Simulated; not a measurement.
## Two runs on AlInSb2

System: AlInSb2 (P-4m2, 4 atoms in the cell).
Method of run A: DFT PBE, scalar-relativistic, plane waves, PAW, no spin polarisation.

The structure derives from a Materials Project entry. Text and figures count atoms from 1; the logs count them from 0 in places.

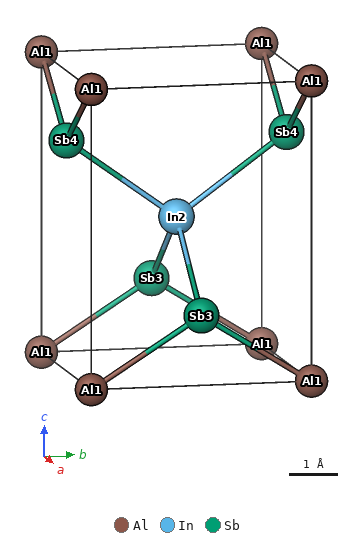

Figure 1. The structure (ball-and-stick view of the cell of the calculation, seen slightly off an axis; atoms are numbered from 1 in the order of the input).

**The input, run A**
```yaml
crystal:
  lattice:
    - [4.7652, 0.0, 0.0]
    - [0.0, 4.7652, 0.0]
    - [0.0, 0.0, 6.4307107337]
  atoms:
    - { symbol: Al, position: [0.0, 0.0, 0.0] }
    - { symbol: In, position: [0.5, 0.5, 0.5] }
    - { symbol: Sb, position: [0.0, 0.5, 0.2323865169] }
    - { symbol: Sb, position: [0.5, 0.0, 0.7676134831] }
basis:
  ecutwfc: 420
kpoints:
  mp_grid: { grid: [8, 8, 6] }
hamiltonian:
  xc: pbe
scf:
  occupations: { method: gaussian, width: 0.03 }
output:
  forces: true
  stress: true
  eigenvalues: true
```

Launched with:
```bash
dft run input.yaml --threads 1 --pin off --max-ram 2048MiB --backend cpu --events-out ev --progress --plain --runs-dir out
```

Hardware: 1 thread of Intel Xeon (Granite Rapids), 16 GiB of memory available, shared host.

**Output, shortened to warnings, some set-up lines, iterations and results (run A)**
```
Basis set: ecut = 420 eV, 2837 PW (Γ), exchange–correlation on 64×64×90 points (8 copies of the dense FFT grid, shifted against one another)
Symmetry: 8 space group operations
k-points: 60 of 384 (time reversal used)
Initial density: superposition of atomic densities (neutral atoms: chi_scale 0, normalization atom), corrected by the library's trained network
[...]
SCF iter   1: F=—  HF=-19104.709978 eV  |F-HF|=—  |Δ(HF+E_count)|=         —  Δρ=1.46e-3  dr2=6.73e-3  ethr=1.77e-3  ⟨swp⟩=7.3  Hψ=7867  notcnv=0
SCF iter   2: F=—  HF=-19104.706238 eV  |F-HF|=—  |Δ(HF+E_count)|=   3.74e-3  Δρ=8.38e-4  dr2=2.05e-3  ethr=1.46e-5  ⟨swp⟩=2.0  Hψ=3089  notcnv=0  defer=25
SCF iter   3: F=—  HF=-19104.706219 eV  |F-HF|=—  |Δ(HF+E_count)|=   1.88e-5  Δρ=4.40e-4  dr2=2.57e-4  ethr=4.45e-6  ⟨swp⟩=2.0  Hψ=2583  notcnv=0  defer=25
SCF iter   4: F=—  HF=-19104.706179 eV  |F-HF|=—  |Δ(HF+E_count)|=   4.03e-5  Δρ=1.61e-4  dr2=4.62e-5  ethr=5.59e-7  ⟨swp⟩=2.0  Hψ=2332  notcnv=0  defer=25
SCF iter   5: F=—  HF=-19104.706230 eV  |F-HF|=—  |Δ(HF+E_count)|=   5.13e-5  Δρ=6.85e-5  dr2=6.21e-6  ethr=1.01e-7  ⟨swp⟩=2.0  Hψ=3002  notcnv=0  defer=25
SCF iter   6: F=—  HF=-19104.706230 eV  |F-HF|=—  |Δ(HF+E_count)|=   1.21e-8  Δρ=2.59e-5  dr2=7.99e-7  ethr=1.35e-8  ⟨swp⟩=2.0  Hψ=3001  notcnv=0  defer=25
SCF iter   7: F=-19104.706231 eV  HF=-19104.706231 eV  |F-HF|=7.41e-8  |Δ(HF+E_count)|=   6.68e-7  Δρ=3.74e-6  dr2=2.32e-8  ethr=2.17e-10  ⟨swp⟩=8.0  Hψ=7975  notcnv=0
SCF 1 converged in 7 iterations: F = -19104.706231 eV  dr2 = 2.32e-8
SCF converged after 7 iterations
Free energy (F): -19104.706231 eV
Harris-Foulkes:  -19104.706231 eV  (|F-HF|=7.41e-8)
Internal energy: -19104.706160 eV  (E = F + TS)
E sigma→0 (E₀):  -19104.706196 eV
Entropy (-TS):   -0.000071 eV (-0.018 meV/atom)
Fermi energy:    5.202367 eV
--- Per-component energies (eV) ---
  E_band       = -532.618286
  E_kinetic    = 673.363062
  E_local      = -5534.165434  (includes V_loc(G=0)·N_el)
  E_nonlocal   = 1102.643249
  E_hartree    = 2420.282605
  E_xc         = -528.006190
  E_vxc        = -315.544478  (∫ρ·V_xc dr)
  E_paw        = -13774.660913  (= ΣΔE_a)
  E_vpaw       = -1299.478639  (= ΣTr[D̂ρ^β])
  E_aug_tail   = 0.000021  (compensation charges beyond the density's cutoff)
  E_ewald      = -3464.162559
  E_smearing   = -0.000071  (= −TS)
  E_closure    = 0.000000  (closes the sum)
  Σ components = -19104.706231   (vs F -19104.706231, Δ=0.00e0)
--- Forces (eV/Å), atoms counted from 1 ---
  atom   1  Al     0.00000000     0.00000000     0.00000000
  atom   2  In    -0.00000000     0.00000000     0.00000000
  atom   3  Sb     0.00000000     0.00000000     0.00712679
  atom   4  Sb     0.00000000     0.00000000    -0.00712679
  max |Σ_I F_I| component: 2.78e-17 eV/Å
--- Stress (GPa, compression-positive) ---
       -3.786040       0.000000      -0.000000
        0.000000      -3.786040       0.000000
       -0.000000       0.000000      -2.311996
  P = ⅓ Tr σ = -3.2947 GPa (-32.947 kbar)
```

For run B the input was changed thus:
```diff
-    - [0.0, 0.0, 6.4307107337]
+    - [0.0, 0.0, 5.659]
```

Predict how the results change.

With the same functional and potentials, run B lies 13.3 meV per atom higher. The gap on the mesh goes from 0.04 to 0.20 eV. The pressure goes from −3.29 to 0.83 GPa. The largest force goes from 0.007 to 0.197 eV/Å. The volume per atom goes from 36.51 to 32.12 Å³. The number of SCF iterations is the same. The plane waves at Γ go from 2837 to 2515.

**Output, shortened to warnings, some set-up lines, iterations and results (run B)**
```
Basis set: ecut = 420 eV, 2515 PW (Γ), exchange–correlation on 64×64×80 points (8 copies of the dense FFT grid, shifted against one another)
Symmetry: 8 space group operations
k-points: 60 of 384 (time reversal used)
Initial density: superposition of atomic densities (neutral atoms: chi_scale 0, normalization atom), corrected by the library's trained network
[...]
SCF iter   1: F=—  HF=-19104.656940 eV  |F-HF|=—  |Δ(HF+E_count)|=         —  Δρ=1.49e-3  dr2=5.30e-3  ethr=1.77e-3  ⟨swp⟩=7.8  Hψ=8156  notcnv=0
SCF iter   2: F=—  HF=-19104.653265 eV  |F-HF|=—  |Δ(HF+E_count)|=   3.67e-3  Δρ=8.72e-4  dr2=1.66e-3  ethr=1.15e-5  ⟨swp⟩=2.1  Hψ=3056  notcnv=0  defer=19
SCF iter   3: F=—  HF=-19104.653219 eV  |F-HF|=—  |Δ(HF+E_count)|=   4.59e-5  Δρ=3.99e-4  dr2=1.99e-4  ethr=3.62e-6  ⟨swp⟩=2.0  Hψ=2401  notcnv=0  defer=19
SCF iter   4: F=—  HF=-19104.653209 eV  |F-HF|=—  |Δ(HF+E_count)|=   1.01e-5  Δρ=1.63e-4  dr2=3.19e-5  ethr=4.33e-7  ⟨swp⟩=2.0  Hψ=2399  notcnv=0  defer=19
SCF iter   5: F=—  HF=-19104.653203 eV  |F-HF|=—  |Δ(HF+E_count)|=   5.29e-6  Δρ=6.26e-5  dr2=4.23e-6  ethr=6.93e-8  ⟨swp⟩=2.0  Hψ=3001  notcnv=0  defer=19
SCF iter   6: F=—  HF=-19104.653203 eV  |F-HF|=—  |Δ(HF+E_count)|=   6.90e-7  Δρ=2.13e-5  dr2=5.52e-7  ethr=9.19e-9  ⟨swp⟩=2.0  Hψ=2984  notcnv=0  defer=19
SCF iter   7: F=-19104.653203 eV  HF=-19104.653203 eV  |F-HF|=2.66e-8  |Δ(HF+E_count)|=   1.15e-7  Δρ=3.57e-6  dr2=2.15e-8  ethr=2.17e-10  ⟨swp⟩=9.5  Hψ=7944  notcnv=0
SCF 1 converged in 7 iterations: F = -19104.653203 eV  dr2 = 2.15e-8
SCF converged after 7 iterations
Free energy (F): -19104.653203 eV
Harris-Foulkes:  -19104.653203 eV  (|F-HF|=2.66e-8)
Internal energy: -19104.653203 eV  (E = F + TS)
E sigma→0 (E₀):  -19104.653203 eV
Fermi energy:    6.835871 eV
--- Per-component energies (eV) ---
  E_band       = -476.499179
  E_kinetic    = 678.825905
  E_local      = -5273.809279  (includes V_loc(G=0)·N_el)
  E_nonlocal   = 1103.684474
  E_hartree    = 2317.422688
  E_xc         = -530.443060
  E_vxc        = -318.912948  (∫ρ·V_xc dr)
  E_paw        = -13775.715184  (= ΣΔE_a)
  E_vpaw       = -1301.139265  (= ΣTr[D̂ρ^β])
  E_aug_tail   = 0.000021  (compensation charges beyond the density's cutoff)
  E_ewald      = -3624.618768
  E_smearing   = -0.000000  (= −TS)
  E_closure    = -0.000000  (closes the sum)
  Σ components = -19104.653203   (vs F -19104.653203, Δ=0.00e0)
--- Forces (eV/Å), atoms counted from 1 ---
  atom   1  Al     0.00000000     0.00000000     0.00000000
  atom   2  In    -0.00000000     0.00000000     0.00000000
  atom   3  Sb     0.00000000     0.00000000    -0.19749729
  atom   4  Sb     0.00000000     0.00000000     0.19749729
  max |Σ_I F_I| component: 2.78e-17 eV/Å
--- Stress (GPa, compression-positive) ---
       -0.473094       0.000000      -0.000000
        0.000000      -0.473094       0.000000
       -0.000000       0.000000       3.439896
  P = ⅓ Tr σ = 0.8312 GPa (8.312 kbar)
```

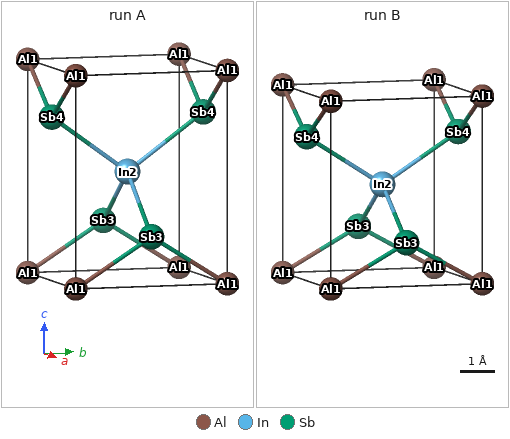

Figure 2. The two input geometries at one scale (ball-and-stick view of the cell of the calculation, seen slightly off an axis). No atom moves by more than 0.005 Å relative to the cell. The drawn cell changes as follows: a = b stay at 4.765 Å, c 6.431 → 5.659 Å (−12.0 %); the volume changes by −12.0 %. Among the contacts that change: In2–Sb3 2.939 → 2.823 Å, Al1–Sb3 2.812 → 2.721 Å.

**The two runs side by side**

| quantity | run A | run B |
| --- | --- | --- |
| outcome | converged | converged |
| free energy per atom (eV) | −4776.1766 | −4776.1633 |
| gap on the mesh (eV) | 0.04 | 0.20 |
| pressure (GPa) | −3.29 | 0.83 |
| volume per atom (Å³) | 36.51 | 32.12 |
| largest force (eV/Å) | 0.007 | 0.197 |
| SCF iterations | 7 | 7 |
| irreducible k-points | 60 | 60 |
| plane waves at Γ | 2837 | 2515 |
| wall time (shared host) | 9.7 s | 8.3 s |
